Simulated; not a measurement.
# SrVO3 (Pm-3m): phonons and vibrational spectra, part 2 of 3

How does SrVO3 (Pm-3m) vibrate, and is this structure a minimum?

DFT PBEsol, scalar-relativistic, plane waves, PAW; PAW set soft_1.

So far: Set-up; Relaxation. The relaxed cell has a = 3.811 Å (conventional setting).

## 3. Relaxing to small forces for the phonons

Phonons need a cell at rest on their own settings, so the relaxation is repeated with tight tolerances on forces and stress, using the mesh and the filling of the phonon run that follows.

input.yaml

```yaml
crystal:
  lattice:
    - [3.8111233187, 0.0, 0.0]
    - [0.0, 3.8111233187, 0.0]
    - [0.0, 0.0, 3.8111233187]
  atoms:
    - { symbol: Sr, position: [0.5, 0.5, 0.5] }
    - { symbol: V, position: [0.0, 0.0, 0.0], spin: 0.22 }
    - { symbol: O, position: [0.5, 0.0, 0.0] }
    - { symbol: O, position: [0.0, 0.5, 0.0] }
    - { symbol: O, position: [0.0, 0.0, 0.5] }
kpoints:
  mp_grid: { grid: [12, 12, 12] }
hamiltonian:
  xc: pbesol
  pseudopotentials: { kind: paw, paw: { folder: soft_1 }, xc_functional: pbe }
scf:
  occupations: { method: gaussian, width: 0.15 }
output:
  forces: true
  stress: true
  eigenvalues: true
  populations: true
magnetization:
  spin_polarized: true
relax:
  adjacent_minimum: "off"
  f_tol: 0.001
  max_steps: 60
  cell: { stress_tol: 0.01 }
```

Run with:

```bash
$ dft run input.yaml --threads 4 --pin off --max-ram 10240MiB --backend cpu --events-out ev --progress --plain --runs-dir out
```

Numbers of over 12 decimals in the logs are rounded to 6 here.

Output:

```text
[...]
Crystal: 5 atoms, lattice volume = 55.355 Å³
Basis set: ecut = 420 eV, 1045 PW (Γ), exchange–correlation on 54×54×54 points (8 copies of the dense FFT grid, shifted against one another)
Bands: 26, of which v1, the nominal top of the filled ones, is band 21 counted from 1 (20 counted from 0)
Symmetry: 48 space group operations
[...]
- { symbol: O, position: [0.5, 0, 0] }
    - { symbol: O, position: [0, 0.5, 0] }
    - { symbol: O, position: [0, 0, 0.5] }
--- Löwdin populations: 5 sites ---
  site symbol       q [e]    m [muB]
     0     Sr      8.2565     0.0000
     1      V     11.8089    -0.0000
     2      O      6.8612    -0.0000
     3      O      6.8612    -0.0000
     4      O      6.8612    -0.0000
  spilling = 0.008559 (of n_electrons = 41.000000)
[key lines of the parts left out:]
SCF converged after 9 iterations
Magnetization: -0.0000 μB (20.5000 up, 20.5000 down)
Free energy (F): -8066.754985 eV
Fermi energy:    12.837161 eV
P = ⅓ Tr σ = -0.0036 GPa (-0.036 kbar)
```

The job ended after 15 s (4 threads of Arm Neoverse V2, shared host; peak memory 0.55 GiB).

Little changed from the start: no atom moved by 0.005 Å and no cell edge by 0.1 %.

This step gave:

| Quantity | Value |
| --- | --- |
| pressure | -0.003570 GPa |
| volume per atom | 11.06 Å³ |

The forces vanish by symmetry and the pressure is -0.004 GPa, within the tolerances set. The cell now holds 11.06 Å³/atom.

## 4. Modes at Γ

The zone centre comes first: it holds the modes that light can see, as far as symmetry allows. No field response is asked, since the mesh shows no gap.

input.yaml, the sections that differ from step 3:

```yaml
crystal:
  lattice:
    - [3.8102509099, 0.0, 0.0]
    - [0.0, 3.8102509099, 0.0]
    - [0.0, 0.0, 3.8102509099]
  atoms:
    - { symbol: Sr, position: [0.5, 0.5, 0.5] }
    - { symbol: V, position: [0.0, 0.0, 0.0] }
    - { symbol: O, position: [0.5, 0.0, 0.0] }
    - { symbol: O, position: [0.0, 0.5, 0.0] }
    - { symbol: O, position: [0.0, 0.0, 0.5] }
output:
  eigenvalues: true
phonons:
  method: dfpt
# kpoints, hamiltonian, scf: as in step 3
# magnetization: removed
# relax: removed
```

Output:

```text
zone centre: on kpoints.mp_grid the ground state, and the responses unless they are solved on pairs of k-points, stand on 343 of the mesh's 1728 k-points, reduced under 8 symmetry operations, with k and −k counted as one. Each operation leaves every solved displacement unchanged or reverses it
[...]
Crystal: 5 atoms, lattice volume = 55.317 Å³
Basis set: ecut = 420 eV, 1045 PW (Γ), exchange–correlation on 54×54×54 points (8 copies of the dense FFT grid, shifted against one another)
Bands: 26, of which v1, the nominal top of the filled ones, is band 21 counted from 1 (20 counted from 0)
Symmetry: 48 space group operations
k-points: 343 of 1728 (irreducible under 8 space group operations)
[...]
SCF iter   1: F=—  HF=-8067.010967 eV  |F-HF|=—  |Δ(HF+E_count)|=         —  Δρ=5.41e-2  dr2=1.32e0  ethr=3.10e-3  ⟨swp⟩=6.9  Hψ=44564  notcnv=0
[...]
SCF iter  11: F=-8066.754985 eV  HF=-8066.754985 eV  |F-HF|=2.73e-12  |Δ(HF+E_count)|=  1.44e-10  Δρ=1.44e-7  dr2=8.30e-12  ethr=1.00e-12  ⟨swp⟩=10.6  Hψ=57951  notcnv=0
[...]
SCF 1 converged in 11 iterations: F = -8066.754985 eV  dr2 = 8.30e-12
[...]
DFPT response loops at Γ: preconditioner auto → Kerker (q_TF=auto, 2.595 Å⁻¹) (partly filled bands, converged f_vac=0.000); β = 1.00, the filter's whole step (`scf.mixing.beta` (0.50) is not read by the response loops under this deck's `scf.mixing.preconditioner`; to damp them name `kerker` or `kerker_dos`, under which they read `scf.mixing.beta`, and type it under 1.00, their step now; both keys bind the ground state too); Broyden in place of MSR1
SCF converged after 11 iterations
Free energy (F): -8066.754985 eV
[...]
Internal energy: -8066.741842 eV  (E = F + TS)
E sigma→0 (E₀):  -8066.748413 eV
Entropy (-TS):   -0.013144 eV (-2.629 meV/atom)
Fermi energy:    12.837160 eV
[...]
--- Band table (eV; the first three rows and the last of 343) ---
  k-point 0: bands = [... 17 lower, 10.3371, 10.3371, 10.3371, 11.7988, 11.7988, 11.7988, 14.1978, 14.1978, ... 1 higher]
  k-point 1: bands = [... 17 lower, 10.0845, 10.2640, 10.2640, 11.8076, 12.0060, 12.0060, 14.2004, 14.4525, ... 1 higher]
  k-point 2: bands = [... 17 lower, 9.5246, 10.1391, 10.1391, 11.8316, 12.4663, 12.4663, 14.2063, 15.0212, ... 1 higher]
  k-point 342: bands = [... 17 lower, 10.6994, 10.6994, 10.6994, 14.4400, 14.4400, 14.4400, 18.0105, 18.0105, ... 1 higher]
--- Phonons (Γ-DFPT): 4 representative perturbations + reference, on 343 of 1728 k-points (Σ response iterations 12) ---
  k mesh reduced under 8 symmetry operations, with k and −k counted as one. Each operation leaves every solved displacement unchanged or reverses it
  ASR residual: 1.005e-4 → 0.000e0 eV/Å²; symmetrization residual: 2.957e-6 eV/Å²
  ASR residual per site (eV/Å²): 1.01e-4 1.89e-6 5.53e-5 5.53e-5 5.53e-5
  Γ frequencies (cm⁻¹): 0.00 0.00 0.00 161.29 161.29 161.29 339.41 339.41 339.41 361.13 361.13 361.13 573.51 573.51 573.51
  non-analytic LO–TO correction: not included (Born effective charges unavailable; polar crystals: no LO–TO splitting at Γ)
```

Wall time 55 s (4 threads); peak memory 1.7 GiB; 3.5 min of CPU time.

In the SCF lines HF is the Harris–Foulkes energy and dr2 the Hartree energy of the density residual, in eV; the loop may stop once dr2 is under the threshold and the program's other checks hold. Hψ counts applications of the Hamiltonian.

Numbers from this step:

```yaml
sum_rule_residual_before_enforcement: 1.01e-4 eV/Å²
point_group: m-3m
highest_optical_mode_at_the_zone_centre_no_lo_to_term: 573.5 cm⁻¹
lowest_optical_zone_centre_mode: 161.3 cm⁻¹
```

Patterns of degenerate modes are one choice out of their space. Modes at Γ, with each element's share of the kinetic energy:

```
mode  frequency (cm⁻¹)  symmetry  Sr %  V %  O %
   1               0.0  acoustic    47   27   26
   2               0.0  acoustic    47   27   26
   3               0.0  acoustic    47   27   26
   4             161.3       T1u    53   22   25
   5             161.3       T1u    53   22   25
   6             161.3       T1u    53   22   25
   7             339.4       T2u     0    0  100
   8             339.4       T2u     0    0  100
   9             339.4       T2u     0    0  100
  10             361.1       T1u     0   51   49
  11             361.1       T1u     0   51   49
  12             361.1       T1u     0   51   49
  13             573.5       T1u     0    0  100
  14             573.5       T1u     0    0  100
  15             573.5       T1u     0    0  100
```

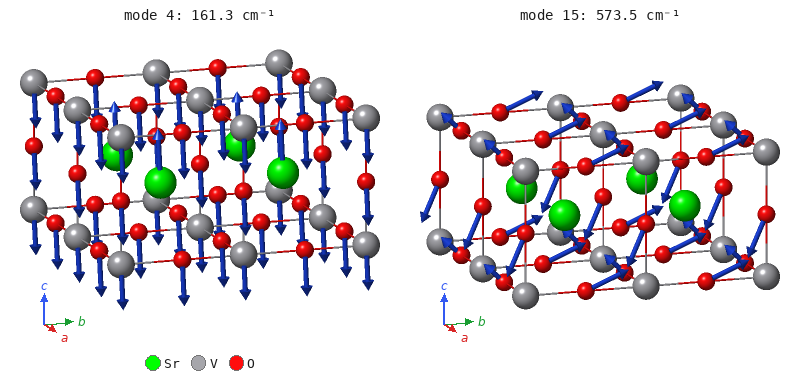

Displacement patterns of modes 4 and 15 at Γ; arrows are exaggerated. 2×2×1 cells are drawn. Some periodic images of atoms are drawn too.

Before it was imposed, the acoustic sum rule was missed by 1.0e-4 eV/Å². Small misses are needed for a sound result but don't prove that mesh and cutoff are converged. The lowest optical mode is real, 161 cm⁻¹.

## 5. Phonons on a q mesh

Stability and thermal properties need the whole zone. Linear response on a 4×4×4 q mesh gives force constants as far as a supercell of that size would.

input.yaml: that of step 4 with these lines changed.

```diff
@@ -22 +22,8 @@
   method: dfpt
+  qmesh: [4, 4, 4]
+  temperatures: { t_max: 1000, t_step: 50 }
+  qpath:
+    path:
+      - [[0.0, 0.0, 0.0], [0.0, 0.5, 0.0], [0.5, 0.5, 0.0], [0.0, 0.0, 0.0], [0.5, 0.5, 0.5], [0.0, 0.5, 0.0]]
+      - [[0.5, 0.5, 0.5], [0.5, 0.5, 0.0]]
+    npoints: 10
```

Output:

```text
[...]
Crystal: 5 atoms, lattice volume = 55.317 Å³
Basis set: ecut = 420 eV, 1045 PW (Γ), exchange–correlation on 54×54×54 points (8 copies of the dense FFT grid, shifted against one another)
Bands: 26, of which v1, the nominal top of the filled ones, is band 21 counted from 1 (20 counted from 0)
Symmetry: 48 space group operations
k-points: 84 of 1728
[...]
SCF iter   1: F=—  HF=-8067.010867 eV  |F-HF|=—  |Δ(HF+E_count)|=         —  Δρ=5.41e-2  dr2=1.32e0  ethr=3.10e-3  ⟨swp⟩=7.0  Hψ=10875  notcnv=0
[...]
SCF iter  11: F=-8066.754985 eV  HF=-8066.754985 eV  |F-HF|=4.55e-12  |Δ(HF+E_count)|=  1.41e-10  Δρ=1.44e-7  dr2=8.31e-12  ethr=1.00e-12  ⟨swp⟩=10.2  Hψ=13998  notcnv=0
[...]
SCF 1 converged in 11 iterations: F = -8066.754985 eV  dr2 = 8.31e-12
[...]
phonons: the bands overlap, so this run is a metal and interpolates without the dipole-dipole term. If the crystal is really an insulator or semiconductor, its LO-TO splitting is missing
NSCF: frozen V_eff on 84 k-points
[...]
DFPT response loops at q = (0, 0, 0) (fractional): preconditioner auto → Kerker (q_TF=auto, 2.595 Å⁻¹) (partly filled bands, converged f_vac=0.000); β = 1.00, the filter's whole step (`scf.mixing.beta` (0.50) is not read by the response loops under this deck's `scf.mixing.preconditioner`; to damp them name `kerker` or `kerker_dos`, under which they read `scf.mixing.beta`, and type it under 1.00, their step now; both keys bind the ground state too); Broyden in place of MSR1
[...]
SCF converged after 11 iterations
Free energy (F): -8066.754985 eV
[...]
Internal energy: -8066.741842 eV  (E = F + TS)
E sigma→0 (E₀):  -8066.748413 eV
Entropy (-TS):   -0.013144 eV (-2.629 meV/atom)
Fermi energy:    12.837160 eV
[...]
--- Band table (eV; the first three rows and the last of 84) ---
  k-point 0: bands = [... 17 lower, 10.3371, 10.3371, 10.3371, 11.7988, 11.7988, 11.7988, 14.1978, 14.1978, ... 1 higher]
  k-point 1: bands = [... 17 lower, 10.0845, 10.2640, 10.2640, 11.8076, 12.0060, 12.0060, 14.2004, 14.4525, ... 1 higher]
  k-point 2: bands = [... 17 lower, 9.5246, 10.1391, 10.1391, 11.8316, 12.4663, 12.4663, 14.2063, 15.0212, ... 1 higher]
  k-point 83: bands = [... 17 lower, 10.6994, 10.6994, 10.6994, 14.4400, 14.4400, 14.4400, 18.0105, 18.0105, ... 1 higher]
--- Phonons (Γ-DFPT): 4 representative perturbations + reference (Σ response iterations 12) ---
  ASR residual: 1.018e-4 → 0.000e0 eV/Å²; symmetrization residual: 2.900e-6 eV/Å²
  ASR residual per site (eV/Å²): 1.02e-4 6.56e-7 5.59e-5 5.59e-5 5.59e-5
[...]
--- Phonons (arbitrary-q DFPT): 10 irreducible q on the 4×4×4 mesh ---
  q = [0.0000, 0.0000, 0.0000] (star 1, of the zone-centre solve; hermiticity 3.85e-7, symmetrization 1.10e-12): -0.00 -0.00 0.00 161.29 161.29 161.29 339.41 339.41 339.41 361.13 361.13 361.13 573.51 573.51 573.51
  q = [0.0000, 0.0000, 0.2500] (star 6, 9 solved perturbations in 4536 linear systems a pass and spin channel, the states on 588 of 1728 k-point pairs; hermiticity 2.66e-7, symmetrization 2.42e-13): 86.27 86.27 132.95 167.72 167.72 226.66 341.43 341.43 353.10 353.10 353.40 470.52 560.35 560.35 608.37
[...]
q = [0.0000, 0.2500, -0.5000] (star 12, 15 solved perturbations on 588 of 1728 k-point pairs; hermiticity 1.94e-7, symmetrization 5.86e-15): 114.60 115.45 133.32 190.37 217.55 255.56 303.06 345.81 358.65 415.93 427.44 526.58 526.90 557.06 660.73
[...]
sum rule: each row above includes the acoustic sum rule's correction from the zone centre's row sums; it moved no ω² by more than (0.97 cm⁻¹)²
  mesh force constants: q→R imaginary residual 1.69e-18; ASR residual 1.018e-4 → 0.000e0 eV/Å²; symmetrization residual 2.132e-14 eV/Å²
  interpolated dispersion: 62 rows × 15 modes
  density of states and harmonic sums: on the 16×16×16 q-mesh, interpolated from the force constants of a 4×4×4 supercell (no non-analytic term)
  largest difference from the sums on the solved wave vectors: F 1.03e-2 eV, S 1.42e-5 and C_V 3.98e-6 eV/K
  zero-point energy: 0.317406 eV/cell   skipped modes (ω ≤ 0): 3   left out of the sums: 4.88e-5 of the cell's modes: C_V's classical limit lies that fraction below 3 k_B per atom; for a crystal, a wire or a layer, F and S can be off by more, and a phonons.interpolated_qmesh denser along its periods is the remedy for the sampling
```

Wall time 26 min (4 threads); peak memory 5.8 GiB; 1.7 h of CPU time.

This step gave:

```yaml
sum_rule_residual_before_enforcement: 1.02e-4 eV/Å²
lowest_frequency_on_the_path: 0 cm⁻¹
highest_frequency_on_the_path_or_at_a_solved_wavevector: 761.5 cm⁻¹
mean_frequency: 341.3 cm⁻¹
debye_temperature_second_moment: 710 K
logarithmic_mean_frequency: 292.8 cm⁻¹
lowest_mode_on_the_q_mesh_acoustic_modes_at_gamma_apart: 86.27 cm⁻¹
zero_point_energy_per_atom: 63.48 meV
heat_capacity_at_300_k: 19.55 J/(mol atoms K)
vibrational_entropy_at_300_k: 19.54 J/(mol atoms K)
```

Frequencies (cm⁻¹) solved at each irreducible wavevector; negative means imaginary. Frequencies by wavevector, by row:

```
q in reciprocal lattice units  star  mode 1  mode 2  mode 3  mode 4  mode 13  mode 14  mode 15
                        0 0 0     1       0       0       0   161.3    573.5    573.5    573.5
                     0 0 0.25     6    86.3    86.3   132.9   167.7    560.4    560.4    608.4
                     0 0 -0.5     3   115.4   115.4   165.7   165.7    543.9    543.9    608.9
                  0 0.25 0.25    12    99.4   105.4   138.4   185.5    545.8    572.3    632.9
                  0 0.25 -0.5    12   114.6   115.5   133.3   190.4    526.9    557.1    660.7
                  0 -0.5 -0.5     3     114   120.1   120.1   136.5    503.3    546.5    696.2
               0.25 0.25 0.25     8   115.6   115.6     123   209.3      567      567    655.8
               0.25 0.25 -0.5    12     116   128.9   131.4   213.7    557.4      568    692.1
               0.25 -0.5 -0.5     6   129.5   130.8   133.9   133.9    567.6    569.6    727.9
               -0.5 -0.5 -0.5     1   123.2   123.2   123.2   145.7    587.3    587.3    761.5
```

Interpolated from a 4×4×4 q mesh. The phonon branches at the labelled points (cm⁻¹):

```
    point  branch 1  branch 2  branch 3  branch 4  branch 12  branch 13  branch 14  branch 15
        Γ         0         0         0       161        361        574        574        574
        X       115       115       166       166        543        544        544        609
        M       114       120       120       136        491        503        546        696
        Γ         0         0         0       161        361        574        574        574
        R       123       123       123       146        470        587        587        761
        X       115       115       166       166        543        544        544        609
jump to R       123       123       123       146        470        587        587        761
        M       114       120       120       136        491        503        546        696
```

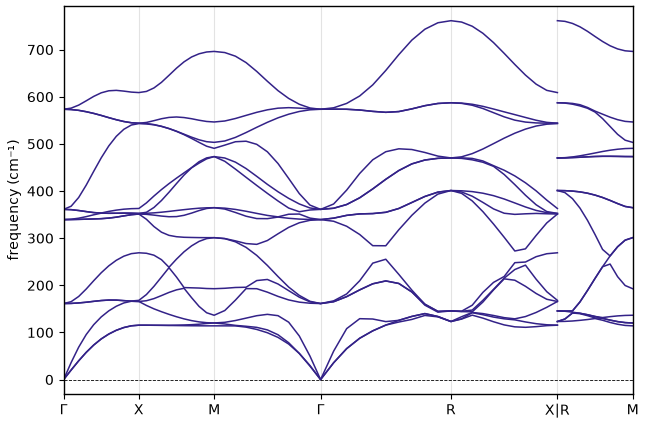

Phonon branches along the path.

The phonon density of states has structure finer than the step of the table below, so its rows give means over 25 cm⁻¹, whole bins alone (the curve runs from 5 to 765 cm⁻¹). Peaks (cm⁻¹: height): 115.0: 0.0874, 215.0: 0.0406, 275.0: 0.0250, 355.0: 0.0798, 565.0: 0.0684.

Tetrahedra on a 16×16×16 mesh, mean over bins of 10 cm-1. Interpolated from a 4×4×4 q mesh. Table of phonon density of states by wavenumber; means over each step:

```
wavenumber (cm⁻¹)  phonon density of states (1/cm⁻¹/cell)
               25                                  2.4e-4
               50                                 0.00131
               75                                 0.00491
              100                                  0.0304
              125                                  0.0696
              150                                  0.0210
              175                                  0.0231
              200                                  0.0370
              225                                  0.0256
              250                                  0.0185
              275                                  0.0209
              300                                  0.0163
              325                                  0.0104
              350                                  0.0533
              375                                  0.0389
              400                                  0.0222
              425                                  0.0197
              450                                  0.0224
              475                                  0.0144
              500                                  0.0197
              525                                  0.0178
              550                                  0.0407
              575                                  0.0316
              600                                 0.00457
              625                                 0.00846
              650                                 0.00782
              675                                 0.00812
              700                                 0.00662
              725                                 0.00309
              750                                 0.00128
```

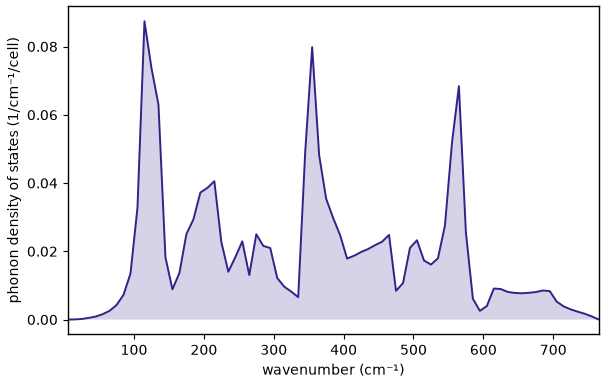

Phonon density of states, plotted against wavenumber.

The partial phonon density of states has structure finer than the step of the table below, so its rows give means over 50 cm⁻¹, whole bins alone (the curve runs from -10 to 792 cm⁻¹). Peaks (cm⁻¹: height): O 207.0: 0.0270, 353.3: 0.0531, 560.2: 0.0598; Sr 116.1: 0.0696; V 126.2: 0.00415, 207.0: 0.0157, 353.3: 0.0214, 504.7: 0.00592.

Phonopy on the run's constants, 15x15x15 mesh, Gaussian sigma 5.7 cm-1. Interpolated from a 4×4×4 q mesh. Table of partial phonon density of states by wavenumber; means over each step; values in 1/cm⁻¹/cell:

```
wavenumber (cm⁻¹)        O       Sr        V
               50   3.0e-4   9.6e-4   3.5e-4
              100  0.00142   0.0314  0.00236
              150  0.00621   0.0225  0.00301
              200   0.0175  0.00301   0.0122
              250   0.0113   9.1e-4  0.00748
              300  0.00989   4.9e-4  0.00530
              350   0.0292   2.0e-4   0.0116
              400   0.0157   1.9e-4  0.00802
              450   0.0159   1.4e-4  0.00441
              500   0.0130   1.0e-4  0.00404
              550   0.0357   1.3e-5  0.00106
              600  0.00844   3.4e-6   2.7e-5
              650  0.00780   9.6e-6   4.6e-5
              700  0.00624   1.2e-7   3.1e-5
              750  0.00136        0   5.0e-6
```

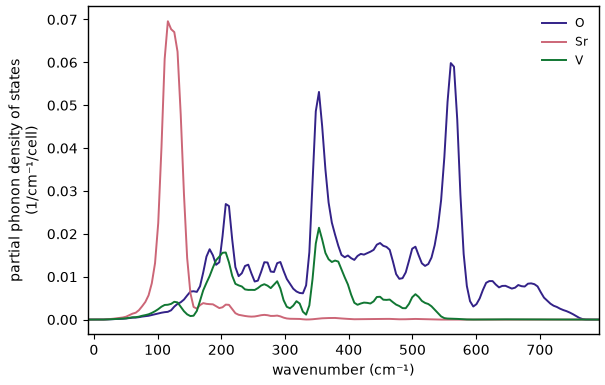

Partial phonon density of states, plotted against wavenumber.

(Continued in part 3 of 3.)

[Logs are printed without paths, hosts, clocks, repeated set-up lines and the standing remarks that a program may print on its own settings, such as how far it seeks lower states.]

[Hosts, paths, dates, database ids (printed as entryN), source tags and the programs' standing remarks are cut or masked in the printed files.]
